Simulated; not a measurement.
# Al16O: geometry relaxation (part 1 of 2)

Al16O (slab, 17 atoms in the cell), computed with DFT PBE, scalar-relativistic, plane waves, PAW, PAW set soft_1, no spin polarisation.

The structure derives from an entry of the Crystallography Open Database. The input holds or restrains some coordinates. Forces given for the steps count only the free coordinates. Figures and captions count atoms from 1; the log counts them from 0 in places.

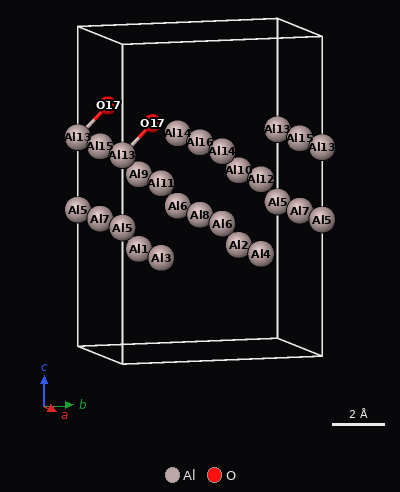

Fig. 1: The starting structure (ball-and-stick view of the cell of the calculation, with the vacuum cut short, seen slightly off an axis; bonded neighbours outside the cell are drawn too; atoms are numbered from 1 in the order of the input). An atom can appear more than once, as a periodic image.

## Input file
```yaml
crystal:
  lattice:
    - [5.7135165838, 0.0, 0.0]
    - [0.0, 8.0801326417, 0.0]
    - [0.0, 0.0, 19.7432787023]
  atoms:
    - { symbol: Al, position: [0.25, 0.25, 0.2026005944] }
    - { symbol: Al, position: [0.25, 0.75, 0.2026005944] }
    - { symbol: Al, position: [0.75, 0.25, 0.2026005944] }
    - { symbol: Al, position: [0.75, 0.75, 0.2026005944] }
    - { symbol: Al, position: [0.0, 0.0, 0.2749482104] }
    - { symbol: Al, position: [0.0, 0.5, 0.2749482104] }
    - { symbol: Al, position: [0.5, 0.0, 0.2749482104] }
    - { symbol: Al, position: [0.5, 0.5, 0.2749482104] }
    - { symbol: Al, position: [0.25, 0.25, 0.3495466405] }
    - { symbol: Al, position: [0.25, 0.75, 0.3495466405] }
    - { symbol: Al, position: [0.75, 0.25, 0.3495466405] }
    - { symbol: Al, position: [0.75, 0.75, 0.3495466405] }
    - { symbol: Al, position: [0.0, 0.0, 0.4175232912] }
    - { symbol: Al, position: [0.0, 0.5, 0.4175232912] }
    - { symbol: Al, position: [0.5, 0.0, 0.4175232912] }
    - { symbol: Al, position: [0.5, 0.5, 0.4175232912] }
    - { symbol: O, position: [0.0, 0.15, 0.4781487965] }
basis:
  ecutwfc: 420
kpoints:
  mp_grid: { grid: [5, 4, 1] }
hamiltonian:
  xc: pbe
  pseudopotentials: { kind: paw, paw: { folder: soft_1 } }
scf:
  occupations: { method: gaussian, width: 0.1 }
output:
  forces: true
  eigenvalues: true
  write_density: true
  write_potential: true
  elf: true
  volumetric_format: npy
relax:
  adjacent_minimum: "off"
  f_tol: 0.025
  max_steps: 16
  constraints:
    - { sites: [0, 1, 2, 3, 4, 5, 6, 7, 8, 9, 10, 11, 12, 13, 14, 15] }
    - { sites: [16], fix: xy }
efield:
  axis: 3
  dipole_correction: true
  ramp_width: 0.04
```

Hardware: 2 threads of Intel Xeon (Granite Rapids), 32 GiB of memory available, shared host.

Launched with:
```bash
dft run input.yaml --threads 2 --pin off --max-ram 6144MiB --backend cpu --events-out ev --progress --plain --runs-dir out
```

## Log
```
Engine: dft, x86_64-unknown-linux-gnu
Pseudopotentials: kind: paw
Pseudopotential: Al, paw, valence charge 3, recommended cutoff 420 eV (normal), [file]
Pseudopotential: O, paw, valence charge 6, recommended cutoff 420 eV (normal), [file]
Functional definition: PBE
  parameter kappa = 0.804
  parameter beta = 0.06672455060314922
  exchange = pbe_x(kappa = kappa, mu = beta*pi^2/3)
  correlation = pbe_c(beta = beta)
Crystal: 17 atoms, lattice volume = 911.468 Å³
Basis set: ecut = 420 eV, 17897 PW (Γ), exchange–correlation on 80×120×270 points (8 copies of the dense FFT grid, shifted against one another)
Bands: 44, of which v1, the nominal top of the filled ones, is band 27 counted from 1 (26 counted from 0)
Symmetry: 2 space group operations
Space group: Pm (ITA 6), of the structure as read, at distance tolerance 9.7e-5 Å
k-points: 9 of 20 (time reversal used)
Non-local potential: Al, projectors of the file, l = 0: 2, l = 1: 2, l = 2: 1
Non-local potential: O, projectors of the file, l = 0: 2, l = 1: 2, l = 2: 1
PAW form: soft (Blöchl's): semilocal exchange-correlation on the pseudo side does not see the compensation charge
PAW one-centre angular grid: Al, 110 points (default); XC on 64 Gauss nodes
PAW one-centre angular grid: O, 110 points (default); XC on 64 Gauss nodes
Initial density: superposition of atomic densities (neutral atoms: chi_scale 0, normalization atom)
Initial wavefunctions: pseudopotential atomic-orbital guess
Functional: x = pbe(κ = 0.804, μ = 0.2195149727645171), c = pbe(β = 0.06672455060314922)
SCF iter   1: F=—  HF=-9167.262152 eV  |F-HF|=—  |Δ(HF+E_count)|=         —  Δρ=3.64e-2  dr2=2.77e1  ethr=3.10e-3  p=-0.000 e·Å  D=-4.66e-8 V/Å  ΔV_dip=0.00 eV  dr2_dipole=2.37e0  V_vac-E_F(+/−)=6.38/6.38 eV  ⟨swp⟩=9.7  Hψ=2485  notcnv=0  defer=2
efield: sawtooth ramp at fractional position 0.8204 (placed from the atoms, in the widest stretch of the axis that holds none; the zero of the levels goes with the place), width 0.0400; the density the first Hamiltonian is built on has a dipole p = -0.000 e·Å; the dipole correction subtracts the counter field D = -4.66e-8 V/Å, which shifts the + side's vacuum level by +0.00 eV against the − side's; the planar-averaged density in the ramp window peaks in size at 1.3e-7 e/Å³
preconditioner: auto → LDOS  [insulator: Δε(μ)=0.163 eV  Ē_g=6.406 eV  σ=0.100 eV  W_gap=0.51  n_scr=84 (ndim 8)  ℏωp=8.9 eV  f_vac=0.518  D(μ)=7.20/eV (n_scr^D=22)  ε∞_Penn≈2.9  β→1.0]
SCF iter   2: F=—  HF=-9167.240139 eV  |F-HF|=—  |Δ(HF+E_count)|=   2.20e-2  Δρ=8.07e-2  dr2=1.17e2  ethr=3.10e-3  p=-0.303 e·Å  D=-6.02e-2 V/Å  ΔV_dip=1.19 eV  dr2_dipole=1.43e1  V_vac-E_F(+/−)=4.64/3.45 eV  ⟨swp⟩=4.0  Hψ=1154  notcnv=0  defer=84  recentre
SCF iter   3: F=—  HF=-9163.033681 eV  |F-HF|=—  |Δ(HF+E_count)|=    4.21e0  Δρ=2.08e-2  dr2=9.38e0  ethr=3.10e-3  p=-0.049 e·Å  D=-9.70e-3 V/Å  ΔV_dip=0.19 eV  dr2_dipole=1.32e0  V_vac-E_F(+/−)=5.58/5.39 eV  ⟨swp⟩=3.6  Hψ=1122  notcnv=0  defer=76
SCF iter   4: F=—  HF=-9161.522691 eV  |F-HF|=—  |Δ(HF+E_count)|=    1.51e0  Δρ=7.73e-3  dr2=1.39e0  ethr=3.10e-3  p=-0.184 e·Å  D=-3.65e-2 V/Å  ΔV_dip=0.72 eV  dr2_dipole=1.67e-1  V_vac-E_F(+/−)=5.13/4.40 eV  ⟨swp⟩=2.7  Hψ=789  notcnv=0  defer=77
SCF iter   5: F=—  HF=-9161.363069 eV  |F-HF|=—  |Δ(HF+E_count)|=   1.60e-1  Δρ=2.88e-3  dr2=2.65e-1  ethr=2.58e-3  p=-0.220 e·Å  D=-4.36e-2 V/Å  ΔV_dip=0.86 eV  dr2_dipole=4.89e-2  V_vac-E_F(+/−)=5.14/4.28 eV  ⟨swp⟩=1.2  Hψ=338  notcnv=0  defer=78
SCF iter   6: F=—  HF=-9161.336022 eV  |F-HF|=—  |Δ(HF+E_count)|=   2.70e-2  Δρ=9.47e-4  dr2=1.70e-2  ethr=4.90e-4  p=-0.264 e·Å  D=-5.24e-2 V/Å  ΔV_dip=1.03 eV  dr2_dipole=1.50e-4  V_vac-E_F(+/−)=5.25/4.21 eV  ⟨swp⟩=1.7  Hψ=475  notcnv=0  defer=72
SCF iter   7: F=—  HF=-9161.334768 eV  |F-HF|=—  |Δ(HF+E_count)|=   1.25e-3  Δρ=3.78e-4  dr2=3.37e-3  ethr=3.14e-5  p=-0.265 e·Å  D=-5.25e-2 V/Å  ΔV_dip=1.04 eV  dr2_dipole=1.12e-4  V_vac-E_F(+/−)=5.25/4.21 eV  ⟨swp⟩=2.8  Hψ=635  notcnv=0  defer=72
SCF iter   8: F=—  HF=-9161.334434 eV  |F-HF|=—  |Δ(HF+E_count)|=   3.34e-4  Δρ=2.29e-4  dr2=1.24e-3  ethr=6.23e-6  p=-0.265 e·Å  D=-5.25e-2 V/Å  ΔV_dip=1.04 eV  dr2_dipole=1.67e-4  V_vac-E_F(+/−)=5.25/4.21 eV  ⟨swp⟩=2.1  Hψ=485  notcnv=0  defer=72
SCF iter   9: F=—  HF=-9161.334337 eV  |F-HF|=—  |Δ(HF+E_count)|=   9.74e-5  Δρ=6.68e-5  dr2=1.50e-4  ethr=2.30e-6  p=-0.264 e·Å  D=-5.24e-2 V/Å  ΔV_dip=1.03 eV  dr2_dipole=2.98e-5  V_vac-E_F(+/−)=5.25/4.21 eV  ⟨swp⟩=1.0  Hψ=327  notcnv=0  defer=72
SCF iter  10: F=-9161.334322 eV  HF=-9161.334322 eV  |F-HF|=5.36e-7  |Δ(HF+E_count)|=   1.48e-5  Δρ=5.38e-6  dr2=1.07e-6  ethr=2.89e-8  p=-0.263 e·Å  D=-5.22e-2 V/Å  ΔV_dip=1.03 eV  dr2_dipole=7.79e-8  V_vac-E_F(+/−)=5.25/4.22 eV  ⟨swp⟩=30.7  Hψ=5065  notcnv=0
SCF 1 converged in 10 iterations: F = -9161.334322 eV  dr2 = 1.07e-6
  greatest PAW one-centre occupation: 0.875 electrons in one spin orbital (limit 2), on the O atom at site 16 (counted from 0), in its partial waves of l = 0
relax step   1: F+E_penalty+E_count = -9161.33432158 eV  Δ(F+E_penalty+E_count) = +0.000e0 eV  max|allowed force component| = 6.660e-1 eV/Å  Δτ_max = 0.0000 Å  (10 SCF iters, dr2 threshold 1.56e-5 eV, accepted)
Initial density: handed on by an earlier stage of this run
Initial wavefunctions: those handed on with the density
iter 1 solved again at ethr=8.52e-6 eV; its pass at ethr=3.10e-3 eV (dr2=4.60e-3 eV) is discarded
SCF iter   1: F=—  HF=-9161.346987 eV  |F-HF|=—  |Δ(HF+E_count)|=         —  Δρ=6.58e-4  dr2=4.15e-3  ethr=8.52e-6  p=-0.263 e·Å  D=-5.22e-2 V/Å  ΔV_dip=1.03 eV  dr2_dipole=6.88e-6  V_vac-E_F(+/−)=5.25/4.22 eV  ⟨swp⟩=2.0  Hψ=1087  notcnv=0  defer=17
efield: sawtooth ramp at fractional position 0.8204 (handed on by an earlier solve), width 0.0400; the density the first Hamiltonian is built on has a dipole p = -0.263 e·Å; the dipole correction subtracts the counter field D = -5.22e-2 V/Å, which shifts the + side's vacuum level by +1.03 eV against the − side's; the planar-averaged density in the ramp window peaks in size at 7.0e-7 e/Å³
preconditioner: auto → LDOS  [insulator: Δε(μ)=0.124 eV  Ē_g=5.826 eV  σ=0.100 eV  W_gap=0.54  n_scr=84 (ndim 8)  ℏωp=8.9 eV  f_vac=0.542  D(μ)=5.06/eV (n_scr^D=12)  ε∞_Penn≈3.3  β→1.0]
SCF iter   2: F=—  HF=-9161.345918 eV  |F-HF|=—  |Δ(HF+E_count)|=   1.07e-3  Δρ=2.82e-4  dr2=7.86e-4  ethr=7.69e-6  p=-0.252 e·Å  D=-5.00e-2 V/Å  ΔV_dip=0.99 eV  dr2_dipole=2.81e-6  V_vac-E_F(+/−)=5.21/4.22 eV  ⟨swp⟩=2.0  Hψ=566  notcnv=0  defer=17
SCF iter   3: F=-9161.345816 eV  HF=-9161.345828 eV  |F-HF|=1.21e-5  |Δ(HF+E_count)|=   8.95e-5  Δρ=2.59e-5  dr2=1.96e-5  ethr=5.13e-8  p=-0.256 e·Å  D=-5.07e-2 V/Å  ΔV_dip=1.00 eV  dr2_dipole=1.57e-7  V_vac-E_F(+/−)=5.22/4.22 eV  ⟨swp⟩=21.4  Hψ=4505  notcnv=0
SCF 2 converged in 3 iterations: F = -9161.345816 eV  dr2 = 1.96e-5
relax step   2: F+E_penalty+E_count = -9161.34581605 eV  Δ(F+E_penalty+E_count) = -1.149e-2 eV  max|allowed force component| = 3.887e-1 eV/Å  Δτ_max = 0.0218 Å  (3 SCF iters, dr2 threshold 2.77e-5 eV, accepted)
SCF iter   1: F=—  HF=-9161.353633 eV  |F-HF|=—  |Δ(HF+E_count)|=         —  Δρ=9.17e-4  dr2=8.09e-3  ethr=1.46e-4  p=-0.256 e·Å  D=-5.07e-2 V/Å  ΔV_dip=1.00 eV  dr2_dipole=3.19e-6  V_vac-E_F(+/−)=5.22/4.22 eV  ⟨swp⟩=2.0  Hψ=854  notcnv=0  defer=35
efield: sawtooth ramp at fractional position 0.8204 (handed on by an earlier solve), width 0.0400; the density the first Hamiltonian is built on has a dipole p = -0.256 e·Å; the dipole correction subtracts the counter field D = -5.07e-2 V/Å, which shifts the + side's vacuum level by +1.00 eV against the − side's; the planar-averaged density in the ramp window peaks in size at 6.8e-7 e/Å³
preconditioner: auto → LDOS  [insulator: Δε(μ)=0.120 eV  Ē_g=5.835 eV  σ=0.100 eV  W_gap=0.53  n_scr=84 (ndim 8)  ℏωp=8.9 eV  f_vac=0.542  D(μ)=5.13/eV (n_scr^D=16)  ε∞_Penn≈3.3  β→1.0]
SCF iter   2: F=—  HF=-9161.351574 eV  |F-HF|=—  |Δ(HF+E_count)|=   2.06e-3  Δρ=3.97e-4  dr2=1.60e-3  ethr=1.50e-5  p=-0.240 e·Å  D=-4.76e-2 V/Å  ΔV_dip=0.94 eV  dr2_dipole=1.76e-5  V_vac-E_F(+/−)=5.16/4.22 eV  ⟨swp⟩=2.0  Hψ=708  notcnv=0  defer=40
SCF iter   3: F=—  HF=-9161.351314 eV  |F-HF|=—  |Δ(HF+E_count)|=   2.60e-4  Δρ=3.83e-5  dr2=4.48e-5  ethr=2.97e-6  p=-0.245 e·Å  D=-4.86e-2 V/Å  ΔV_dip=0.96 eV  dr2_dipole=4.00e-7  V_vac-E_F(+/−)=5.18/4.22 eV  ⟨swp⟩=2.0  Hψ=563  notcnv=0  defer=40
SCF iter   4: F=-9161.351308 eV  HF=-9161.351309 eV  |F-HF|=1.35e-6  |Δ(HF+E_count)|=   5.29e-6  Δρ=1.07e-5  dr2=3.23e-6  ethr=1.75e-8  p=-0.244 e·Å  D=-4.85e-2 V/Å  ΔV_dip=0.96 eV  dr2_dipole=4.52e-9  V_vac-E_F(+/−)=5.18/4.22 eV  ⟨swp⟩=23.3  Hψ=4740  notcnv=0
SCF 3 converged in 4 iterations: F = -9161.351308 eV  dr2 = 3.23e-6
relax step   3: F+E_penalty+E_count = -9161.35130767 eV  Δ(F+E_penalty+E_count) = -5.492e-3 eV  max|allowed force component| = 2.578e-2 eV/Å  Δτ_max = 0.0301 Å  (4 SCF iters, dr2 threshold 9.44e-6 eV, accepted)
SCF iter   1: F=—  HF=-9161.351479 eV  |F-HF|=—  |Δ(HF+E_count)|=         —  Δρ=5.15e-5  dr2=2.96e-5  ethr=5.55e-7  p=-0.244 e·Å  D=-4.85e-2 V/Å  ΔV_dip=0.96 eV  dr2_dipole=1.46e-8  V_vac-E_F(+/−)=5.18/4.22 eV  ⟨swp⟩=2.0  Hψ=783  notcnv=0
efield: sawtooth ramp at fractional position 0.8204 (handed on by an earlier solve), width 0.0400; the density the first Hamiltonian is built on has a dipole p = -0.244 e·Å; the dipole correction subtracts the counter field D = -4.85e-2 V/Å, which shifts the + side's vacuum level by +0.96 eV against the − side's; the planar-averaged density in the ramp window peaks in size at 6.5e-7 e/Å³
preconditioner: auto → LDOS  [insulator: Δε(μ)=0.118 eV  Ē_g=5.831 eV  σ=0.100 eV  W_gap=0.53  n_scr=84 (ndim 8)  ℏωp=8.9 eV  f_vac=0.542  D(μ)=5.18/eV (n_scr^D=16)  ε∞_Penn≈3.3  β→1.0]
SCF iter   2: F=—  HF=-9161.351334 eV  |F-HF|=—  |Δ(HF+E_count)|=   1.45e-4  Δρ=2.32e-5  dr2=1.11e-5  ethr=5.48e-8  p=-0.245 e·Å  D=-4.87e-2 V/Å  ΔV_dip=0.96 eV  dr2_dipole=1.27e-9  V_vac-E_F(+/−)=5.18/4.22 eV  ⟨swp⟩=2.0  Hψ=713  notcnv=0
SCF iter   3: F=—  HF=-9161.351333 eV  |F-HF|=—  |Δ(HF+E_count)|=   7.99e-7  Δρ=3.42e-6  dr2=5.16e-7  ethr=2.05e-8  p=-0.245 e·Å  D=-4.86e-2 V/Å  ΔV_dip=0.96 eV  dr2_dipole=1.34e-10  V_vac-E_F(+/−)=5.18/4.22 eV  ⟨swp⟩=2.0  Hψ=565  notcnv=0
SCF iter   4: F=-9161.351333 eV  HF=-9161.351333 eV  |F-HF|=1.99e-8  |Δ(HF+E_count)|=   1.38e-8  Δρ=6.38e-7  dr2=8.92e-9  ethr=1.85e-10  p=-0.245 e·Å  D=-4.86e-2 V/Å  ΔV_dip=0.96 eV  dr2_dipole=8.20e-10  V_vac-E_F(+/−)=5.18/4.22 eV  ⟨swp⟩=15.3  Hψ=3202  notcnv=0
SCF 4 converged in 4 iterations: F = -9161.351333 eV  dr2 = 8.92e-9
relax step   4: F+E_penalty+E_count = -9161.35133317 eV  Δ(F+E_penalty+E_count) = -2.550e-5 eV  max|allowed force component| = 2.973e-5 eV/Å  Δτ_max = 0.0018 Å  (4 SCF iters, accepted)
```

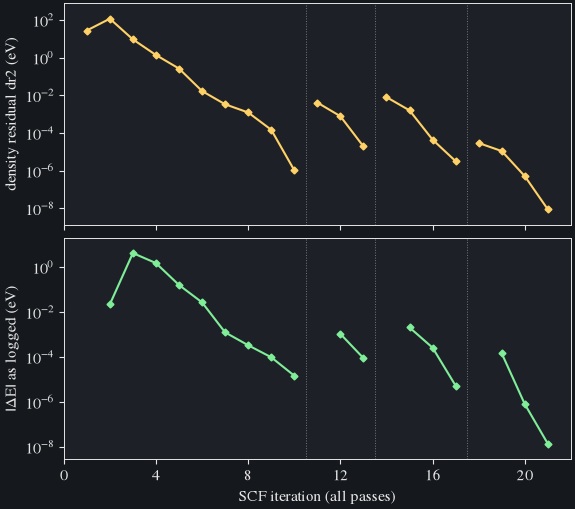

Fig. 2: Convergence of the self-consistent field: density residual dr2 and size of the energy change against the SCF iteration. The dotted lines part the SCF passes of the relaxation: geometry steps, rejected trials and re-solves on a re-selected basis. The passes take 10, 3, 4 and 4 iterations.

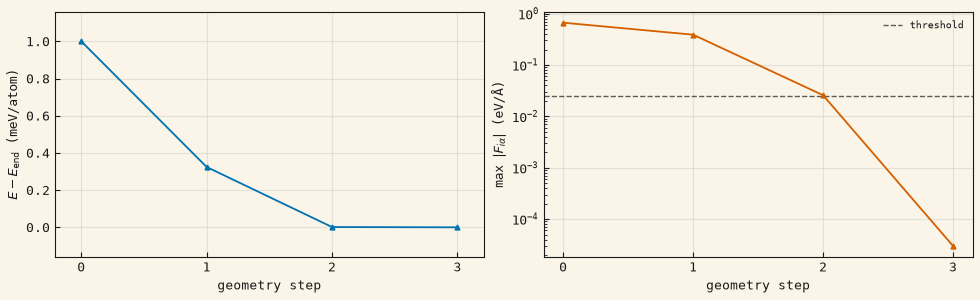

Fig. 3: Progress of the restrained relaxation, step by step (the first geometry is step 0 here and step 1 in the log).

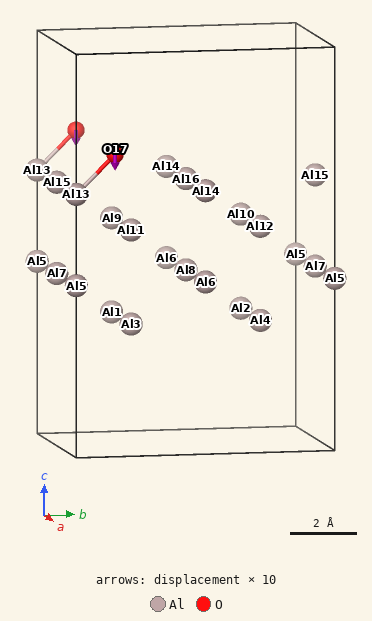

Fig. 4: The starting structure with the displacements as pink arrows, magnified 10 times (ball-and-stick view of the cell of the calculation, with the vacuum cut short, seen slightly off an axis). The largest move is that of O17, 0.050 Å. Al stays in place. The cell stays as it was. Among the contacts that change: Al13–O17 1.703 → 1.669 Å. After 3 geometry steps the energy has fallen by 1.0 meV per atom. Largest force component: 0.67 eV/Å at the start, under 0.0001 eV/Å at the end. (Atoms are counted from 1 in the order of the input.)

Cost: the PBE relaxation behind this (17 atoms in its input) took 50 s (wall time) on 2 threads of Intel Xeon 6975P-C (Granite Rapids). The machine was shared, and the program was a development build.
